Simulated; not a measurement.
# Neighbours in NaTl, shell by shell

NaTl (space group Fd3̄m, No. 227); a = 7.680 Å. This is the relaxed structure, by PBE.

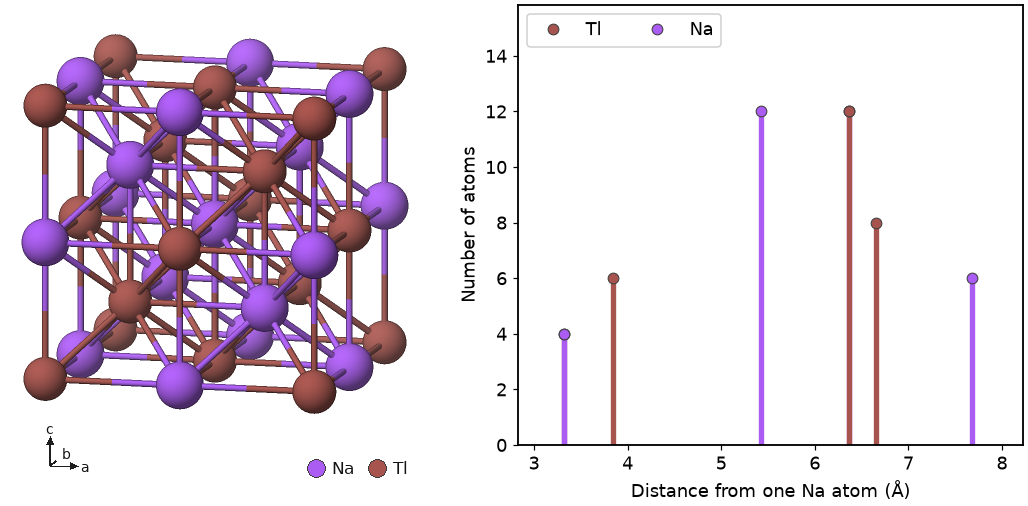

Counting outward from one Na, the atoms come in shells: 4 Tl at 3.33 Å, 4 Na at 3.33 Å, 6 Tl at 3.84 Å and 12 Na at 5.43 Å. A pair distribution function has its peaks at these distances, each broadened by the atoms' motion. The nearest other Na atoms lie 3.33 Å away, 1.00 times as far as the first shell.

| distance (Å) | element | atoms |
| --- | --- | --- |
| 3.326 | Tl | 4 |
| 3.326 | Na | 4 |
| 3.840 | Tl | 6 |
| 5.431 | Na | 12 |
| 6.368 | Na | 12 |
| 6.368 | Tl | 12 |
| 6.651 | Tl | 8 |
| 7.680 | Na | 6 |

Whether NaTl takes this structure at room conditions isn't tested here.

Run time: 6.5 s on 1 thread of AMD EPYC 9R45 (Zen 5), shared host (cell relaxation, PBE, NaTl, 4 atoms, k-mesh 9×9×9, cutoff 420 eV).
